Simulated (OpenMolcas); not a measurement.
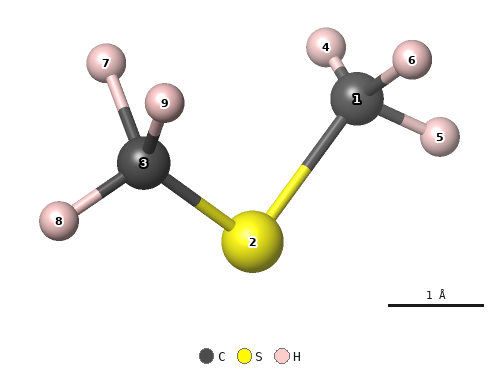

Fig. 1: The input geometry (ball-and-stick view, seen at a tilt; atoms are numbered from 1 in the order of the input). Bond lengths as drawn: C–H 0.76 to 1.32 Å and C–S 1.64 to 1.95 Å.

# Property calculation of C2H6S (part 1 of 2)

- system: C2H6S, SMILES CSC
- method: BP86/ANO-XS-MB, RKS, PCM solvent chlorobenzene (OpenMolcas 26.06)

The atoms were displaced at random from an optimised geometry.

Input
```
&GATEWAY
 Coord
 9
 angstrom
 C       -0.620670       1.047047      -0.707822
 S        0.915839      -0.154702      -0.783797
 C        0.643110      -0.997323       0.591234
 H       -1.318693       0.739949      -0.693648
 H       -0.447424       1.774291      -1.401839
 H       -0.365340       1.857929       0.228993
 H       -0.627510      -1.338318       0.677113
 H        1.268415      -1.912563       0.687058
 H        0.659006      -0.517269       1.664569
 Basis = ANO-XS-MB
 Group = NoSym
 RICD
 aCD
 RF-Input
 PCM-Model
 Solvent=chlorobenzene
 End of RF-Input

&SEWARD

&SCF
 KSDFT = 2
 1.0 GGA_X_B88
 1.0 GGA_C_P86
 PrOrbitals = 0

&LOPROP
 NoField
```

Machine: 1 thread of Intel Xeon (Granite Rapids), 96 GiB of memory available, shared host.

Launched with:
```bash
export MOLCAS_MEM=1860
pymolcas mol.inp > mol.log
```

Log
```
--- Start Module: gateway ---

                                              &GATEWAY

                       available to each process: 1.9 GB of memory, 1 thread

++    Symmetry information:
      ---------------------

                    Character Table for C1

                             E
                    a        1  x, y, xy, Rz, z, xz, Ry, yz, Rx, I
--

++    Basis set information:
      ----------------------

      Basis set label: C.ANO-XS...2S1P.

      Electronic valence basis set:
      ------------------
      Associated Effective Charge   6.000000 au
      Associated Actual Charge      6.000000 au
      Nuclear Model: Finite nucleus - Gaussian distribution
        Gaussian exponent, Xi/bohr**(-2):  6.80775E+08

      Shell  nPrim  nBasis  Cartesian Spherical Contaminant
         s       8       2        X
         p       4       1        X

      Basis set label: S.ANO-XS...3S2P.

      Electronic valence basis set:
      ------------------
      Associated Effective Charge  16.000000 au
      Associated Actual Charge     16.000000 au
      Nuclear Model: Finite nucleus - Gaussian distribution
        Gaussian exponent, Xi/bohr**(-2):  4.04080E+08

      Shell  nPrim  nBasis  Cartesian Spherical Contaminant
         s      11       3        X
         p       7       2        X

      Basis set label: C.ANO-XS...2S1P.

      Electronic valence basis set:
      ------------------
      Associated Effective Charge   6.000000 au
      Associated Actual Charge      6.000000 au
      Nuclear Model: Finite nucleus - Gaussian distribution
        Gaussian exponent, Xi/bohr**(-2):  6.80775E+08

      Shell  nPrim  nBasis  Cartesian Spherical Contaminant
         s       8       2        X
         p       4       1        X

      Basis set label: H.ANO-XS...1S.

      Electronic valence basis set:
      ------------------
      Associated Effective Charge   1.000000 au
      Associated Actual Charge      1.000000 au
      Nuclear Model: Finite nucleus - Gaussian distribution
        Gaussian exponent, Xi/bohr**(-2):  2.12482E+09

      Shell  nPrim  nBasis  Cartesian Spherical Contaminant
         s       4       1        X
--

++    Molecular structure info:
      -------------------------

                    ************************************************
                    **** Cartesian Coordinates / bohr, angstrom ****
                    ************************************************

     Center  Label                x              y              z                     x              y              z
        1      C1              -1.172896       1.978632      -1.337590             -0.620670       1.047047      -0.707822
        2      S2               1.730685      -0.292344      -1.481162              0.915839      -0.154702      -0.783797
        3      C3               1.215302      -1.884667       1.117270              0.643110      -0.997323       0.591234
        4      H4              -2.491969       1.398301      -1.310805             -1.318693       0.739949      -0.693648
        5      H5              -0.845509       3.352924      -2.649092             -0.447424       1.774291      -1.401839
        6      H6              -0.690393       3.510977       0.432734             -0.365340       1.857929       0.228993
        7      H7              -1.185822      -2.529054       1.279558             -0.627510      -1.338318       0.677113
        8      H8               2.396957      -3.614220       1.298351              1.268415      -1.912563       0.687058
        9      H9               1.245341      -0.977497       3.145580              0.659006      -0.517269       1.664569

                    ***************************************
                    *    InterNuclear Distances / bohr    *
                    ***************************************

               1 C1            2 S2            3 C3            4 H4            5 H5            6 H6
    1 C1       0.000000
    2 S2       3.689001        0.000000
    3 C3       5.162839        3.090786        0.000000
    4 H4       1.441337        4.551715        5.515187        0.000000
    5 H5       1.927667        4.613981        6.772355        2.884856        0.000000
    6 H6       2.390593        4.897945        5.763093        3.278567        3.089772        0.000000
    7 H7       5.212376        4.596788        2.491379        4.882634        7.081509        6.119195
    8 H8       7.139470        4.382291        2.102487        7.472259        8.639270        7.813415
    9 H9       5.889429        4.702311        2.222138        6.282616        7.530100        5.590437

               7 H7            8 H8            9 H9
    7 H7       0.000000
    8 H8       3.743560        0.000000
    9 H9       3.435101        3.419179        0.000000

                    *******************************************
                    *    InterNuclear Distances / angstrom    *
                    *******************************************

               1 C1            2 S2            3 C3            4 H4            5 H5            6 H6
    1 C1       0.000000
    2 S2       1.952135        0.000000
    3 C3       2.732057        1.635574        0.000000
    4 H4       0.762723        2.408664        2.918511        0.000000
    5 H5       1.020077        2.441613        3.583776        1.526600        0.000000
    6 H6       1.265048        2.591881        3.049697        1.734943        1.635037        0.000000
    7 H7       2.758271        2.432515        1.318381        2.583779        3.747373        3.238138
    8 H8       3.778045        2.319008        1.112588        3.954149        4.571705        4.134681
    9 H9       3.116552        2.488356        1.175905        3.324617        3.984758        2.958332

               7 H7            8 H8            9 H9
    7 H7       0.000000
    8 H8       1.981007        0.000000
    9 H9       1.817777        1.809351        0.000000

                    **************************************
                    *    Valence Bond Angles / degree    *
                    **************************************
                          Atom centers                 Phi
                      4 H4       1 C1       5 H5       117.07
                      4 H4       1 C1       6 H6       115.41
                      5 H5       1 C1       6 H6        90.72
                      7 H7       3 C3       8 H8       108.86
                      7 H7       3 C3       9 H9        93.39
                      8 H8       3 C3       9 H9       104.45
                      1 C1       4 H4       5 H5        36.51
                      1 C1       5 H5       4 H4        26.42

           ***************************************************************
           *              Valence Dihedral Angles / degree               *
           ***************************************************************
                    Atom centers                       Phi1     Phi2     Theta
           5 H5       4 H4       1 C1       6 H6         36.51   115.41   104.98
           4 H4       5 H5       1 C1       6 H6         26.42    90.72  -119.23
--

            Nuclear Potential Energy            111.79663502 au

--- Stop Module: gateway /rc=_RC_ALL_IS_WELL_ ---

--- Start Module: seward ---

                                              &SEWARD

                       available to each process: 1.9 GB of memory, 1 thread

               SEWARD will generate:
                  Multipole Moment integrals up to order  2
                  Kinetic Energy integrals
                  Nuclear Attraction integrals (finite nuclei - Gaussian type)
                  One-Electron Hamiltonian integrals
                  Velocity integrals
                  Reaction Field integrals (PCM)
                  Orbital angular momentum around (  0.8749  -0.1140  -0.7705 )
                  Velocity quadrupole around (  0.8749  -0.1140  -0.7705 )
                  RI decomposed two-electron repulsion integrals stored Cholesky style
                   - aCD auxiliary basis
                   - CD Threshold:   1.00E-04

                   Integrals are discarded if absolute value <: 1.00E-14
                   Integral cutoff threshold is set to       <: 1.00E-16

            Nuclear Potential Energy            111.79663502 au

      Basis set specifications :
      Symmetry species         a
      Basis functions           25

--- Stop Module: seward /rc=_RC_ALL_IS_WELL_ ---

--- Start Module: scf ---

                                                &SCF

                       available to each process: 1.9 GB of memory, 1 thread

++    Input section:
      --------------

      Header of the integral files:

      Cartesian coordinates in angstrom:
      -----------------------------------------------------
      No.  Label        X            Y            Z
      -----------------------------------------------------
       1   C1        -0.62067000   1.04704700  -0.70782200
       2   S2         0.91583900  -0.15470200  -0.78379700
       3   C3         0.64311000  -0.99732300   0.59123400
       4   H4        -1.31869300   0.73994900  -0.69364800
       5   H5        -0.44742400   1.77429100  -1.40183900
       6   H6        -0.36534000   1.85792900   0.22899300
       7   H7        -0.62751000  -1.33831800   0.67711300
       8   H8         1.26841500  -1.91256300   0.68705800
       9   H9         0.65900600  -0.51726900   1.66456900
      -----------------------------------------------------
      Nuclear repulsion energy =  111.79663502
--

++    Orbital specifications:
      -----------------------

      Symmetry species               1
                                     a
      Frozen orbitals                0
      Occupied orbitals             17
      Secondary orbitals             8
      Deleted orbitals               0
      Total number of orbitals      25
      Number of basis functions     25
--

      Molecular charge                           0.000

      Polarizable Continuum Model (PCM) activated
      Solvent: chlorobenzene
      Version: Dielectric
      Average area for surface element on the cavity boundary: 0.4000 angstrom^2
      Minimum radius for added spheres: 0.2000 angstrom
      Calculation type: equilibrium

      Numerical integration parameters
      --------------------------------
      Radial quadrature type:                         MHL
      Size of radial grid:                            75
      Lebedev angular grid:                           29
      Angular grid pruned with the crowding factor:  3.00E+00
                                 and fading factor:  6.00E+00
      Screening threshold for integral computation:   1.00E-11
      Radial quadrature accuracy:                     1.00E-25
      Maximum batch size:                             128
      AO values are stored on disk
      The same grid will be used for all iterations.

      DFT functional specifications
      -----------------------------
      Using Libxc version: 6.2.2
      Please cite the following reference:
      S. Lehtola, C. Steigemann, M. J.T. Oliveira, and M. A.L. Marques.,  SoftwareX 7, 1–5 (2018) doi:10.1016/j.softx.2017.11.002

      * Becke 88
        - A. D. Becke.,  Phys. Rev. A 38, 3098 (1988) doi:10.1103/PhysRevA.38.3098
      * Perdew 86
        - J. P. Perdew.,  Phys. Rev. B 33, 8822 (1986) doi:10.1103/PhysRevB.33.8822

++    Optimization specifications:
      ----------------------------

      SCF Algorithm: LK-RI/DF
      LK screening threshold:                     4.50E-02
      Local-Exchange (LK) algorithm.
       - the density matrix is decomposed
      D(i)-D(i-1) density differences are used
      Number of density matrices in core                 5
      Maximum number of NDDO SCF iterations            400
      Maximum number of HF SCF iterations              400
      Threshold for SCF energy change             1.00E-09
      Threshold for density matrix                1.00E-04
      Threshold for Fock matrix                   1.50E-04
      Threshold for linear dependence             1.00E-09
      Threshold at which DIIS is turned on        1.50E-01
      Maximum depth in the DIIS procedure                5
      Maximum depth in the BFGS Hessian update          30
      Threshold at which QNR/C2DIIS is turned on  7.50E-02
      Threshold for Norm(delta) (QNR/C2DIIS)      1.00E-03
      All orbitals punched on: SCFORB
--

      Input vectors read from INPORB
      Orbital file label: *Guess orbitals

++ Convergence information
                                   [...]      iterations: Energy and convergence statistics

Iter     Tot. [...]      One-elec.       Two-elec.     Energy      Max Dij or  Max Fij      DNorm      TNorm      AccCon     Time
         Energy          Energy          Energy        Change      Delta Norm                                                in Sec.
   1  -477.043176809  -741.116999051   235.783906516   0.00E+00    3.61E-01*   9.23E-02*    7.95E+00   7.74E+01   None         0.
   2  -476.994974933  -748.920170261   243.635279601   4.82E-02*   9.06E-02*   5.97E-02*    3.09E+00   7.82E+01   EDIIS        0.
   3  -477.234768620  -745.392661954   239.867977608  -2.40E-01*   5.21E-02*   1.15E-02*    6.44E-01   7.79E+01   c2DIIS       0.
   4  -477.235421639  -744.856516835   239.331179470  -6.53E-04*   6.15E-02*   1.05E-02*    3.38E-01   7.78E+01   QNRc2DIIS    0.
   5  -477.234643500  -745.305901439   239.781342213   7.78E-04*   3.43E-02*   1.31E-02*    3.32E-01   7.79E+01   QNRc2DIIS    0.
   6  -477.236649009  -745.177483904   239.650919169  -2.01E-03*   4.88E-03*   1.92E-03*    1.79E-01   7.79E+01   QNRc2DIIS    0.
   7  -477.236691158  -745.120567535   239.593960651  -4.21E-05*   2.41E-04    4.72E-05     2.98E-02   7.79E+01   QNRc2DIIS    0.
   8  -477.236691171  -745.118801000   239.592194103  -1.32E-08*   1.04E-04    2.86E-05     1.56E-03   7.79E+01   QNRc2DIIS    0.
   9  -477.236691179  -745.119625583   239.593018678  -7.92E-09*   4.92E-05    1.38E-05     5.93E-04   7.79E+01   QNRc2DIIS    0.
  10  -477.236691182  -745.119451057   239.592844149  -2.94E-09*   3.57E-06    7.00E-07     3.00E-04   7.79E+01   QNRc2DIIS    0.
  11  -477.236691182  -745.119451364   239.592844456  -1.26E-11    3.38E-07    5.73E-08     2.45E-05   7.79E+01   QNRc2DIIS    0.

       Convergence after  11 Iterations
--

 *****************************************************************************************************************************
 *                                             SCF/KS-DFT Program, Final results                                             *
 *                                                       Final Results                                                       *
 *****************************************************************************************************************************
```

Cost: the OpenMolcas run behind this (9 atoms in its input) took 4.8 s on one thread of Intel Xeon 6975P-C (Granite Rapids). The machine was shared with other jobs, which can slow a run.
